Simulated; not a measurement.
# Reflection and absorption of WSe₂

WSe₂ (space group P6₃/mmc, No. 194), with a = 3.290 Å and c = 12.970 Å. The response was computed with PBEsol, from independent transitions between the bands, on a mesh of 9 × 9 × 2 k-points with the bands interpolated in between, with Gaussian lines of 0.17 eV full width. The curves follow from the dielectric function for the field across the optic axis.

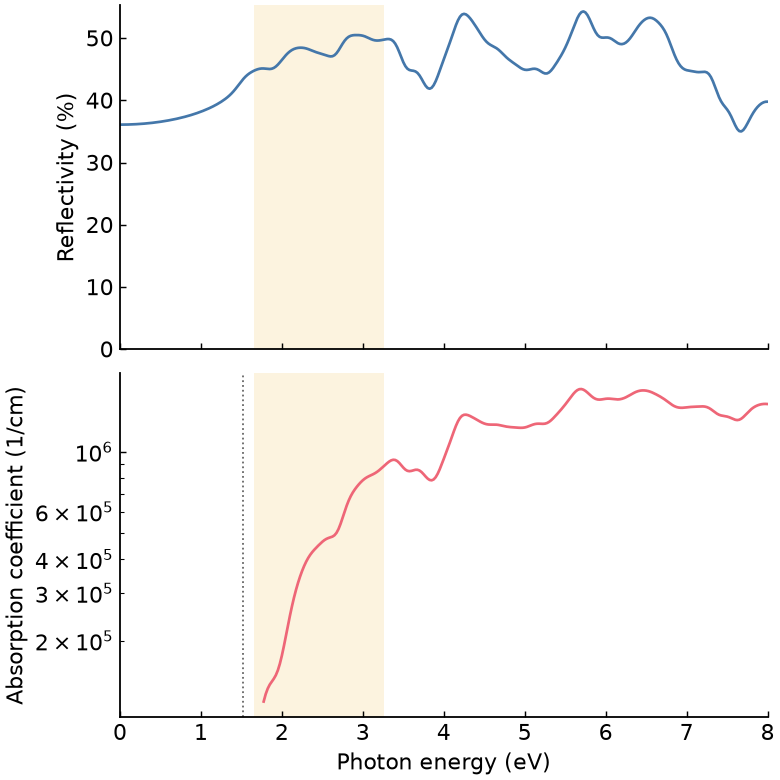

At normal incidence a surface in air reflects 38.2 % of light of 1.0 eV. The dotted line marks the smallest vertical gap, 1.52 eV. The absorption curve is drawn from 1.8 eV on, since nearer the gap the width of the lines shapes it. At 3.0 eV the coefficient is 790000 per cm, so the intensity falls to 1/e within 12.7 nm. Visible light is shaded.

Local fields are left out. The smallest gap of all, 0.94 eV, is indirect; the weak absorption that sets in there needs phonons and is missing here. Two errors of the gap work against each other: PBEsol as a rule makes it too small, and leaving out spin–orbit coupling, which is sizeable for W, as a rule makes it too large.

Run time: 62 s on 4 threads of Intel Xeon Platinum 8375C at 2.90GHz (Ice Lake), shared host (SCF, optical response and bands, PBEsol, WSe2, 6 atoms, k-mesh 8×8×2, cutoff 420 eV, dense mesh 9×9×2).
